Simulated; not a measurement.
**Run report: CH3ClF3NW, single-point calculation**

System: CH3ClF3NW, SMILES C[N]=[W]([F])([F])([F])[Cl].
Method: RKS PBE-QIDH (frozen core)/def2-TZVPP.

The geometry comes from this level: PBE0-D4/def2-TZVP.

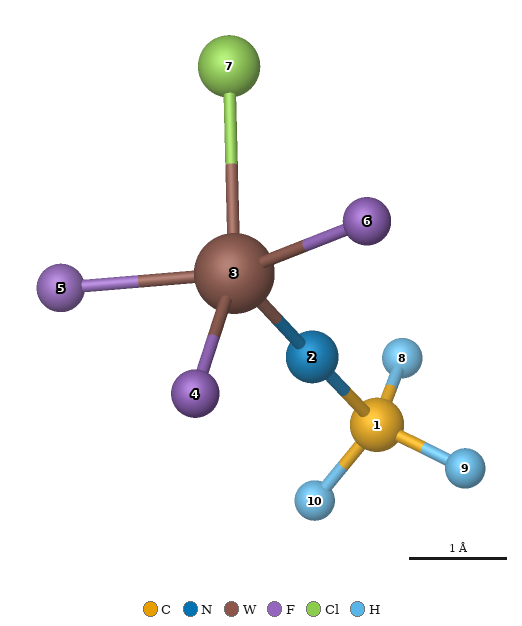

Figure 1. The structure (ball-and-stick view, seen at a tilt; atoms are numbered from 1 in the order of the input). Sticks mark near contacts.

The input:
```yaml
crystal:
  periodic: [false, false, false]
  atoms:
    - {symbol: C, position_ang: [0.514231, -1.711432, -0.064734]}
    - {symbol: N, position_ang: [0.073526, -0.368698, -0.011159]}
    - {symbol: W, position_ang: [-0.436056, 1.253140, 0.051550]}
    - {symbol: F, position_ang: [-2.302526, 1.205219, 0.143219]}
    - {symbol: F, position_ang: [-0.690118, 1.704495, -1.740993]}
    - {symbol: F, position_ang: [-0.509907, 1.621197, 1.879278]}
    - {symbol: Cl, position_ang: [1.532000, 2.434848, -0.017385]}
    - {symbol: H, position_ang: [1.606531, -1.735140, -0.115596]}
    - {symbol: H, position_ang: [0.188695, -2.249417, 0.829383]}
    - {symbol: H, position_ang: [0.106723, -2.205313, -0.950662]}
basis:
  gaussian: {orbitals: def2-TZVPP}
hamiltonian: {xc: {name: PBE-QIDH}}
```

Launched with:
```bash
dft run in.yaml --threads 4 --pin off --events-out ev --progress --plain --max-ram 11315MiB
```

The program's output:
```
Functional definition: PBE-QIDH
  name "PBE-QIDH"
  cite "Brémond, Sancho-García, Pérez-Jiménez & Adamo, J. Chem. Phys. 141, 031101 (2014) doi:10.1063/1.4890314"
  cite "Perdew, Burke & Ernzerhof, Phys. Rev. Lett. 77, 3865 (1996) doi:10.1103/PhysRevLett.77.3865"
  parameter a = 3^(-1/3)
  parameter c = 1/3
  exchange = (1 - a)*pbe_x + a*exact_x
  correlation = (1 - c)*pbe_c + c*(mp2_os + mp2_ss)
1877 factors; integrals over basis functions are off by at most 1.1e-3 eV
mean field evaluation 1: about -25034.1956 eV, gradient 8.3e1 eV
mean field evaluation 2: about -25034.4292 eV, gradient 8.3e1 eV
mean field evaluation 4: about -25046.0776 eV, gradient 1.8e1 eV
mean field evaluation 8: about -25046.6426 eV, gradient 1.5e0 eV
mean field evaluation 16: about -25046.6483 eV, gradient 4.6e-3 eV
mean field -25046.64832127 eV, -920.4473485787 hartree, gradient 3.9e-6 eV, S^2 0.000000; 0 other end points of the search recorded, 0 dependent functions left out
10 core orbitals not correlated: weight in the atoms' cores, before any rotation towards them, 1.000 or more for the frozen orbitals, at most 0.000 for the correlated occupied ones
reference -25046.64833474 eV, -920.4473490737 hartree; 27, 27 occupied and 258, 258 virtual orbitals, 1877 factors
second order -56.38037429 eV of doubles, -0.00000000 eV of singles
Total energy: -25065.44179284 eV, -921.1379959201 hartree
```

Summary:

- outcome: converged
- total energy: −25065.4418 eV
- mean-field energy: −25046.6483 eV
- SCF solution under orbital rotations: stable
- hardware: 4 threads of Arm Neoverse V1, 23 GiB of memory available, shared host
- wall time: 13 s (CPU time 49 s)
- peak memory: 0.96 GiB
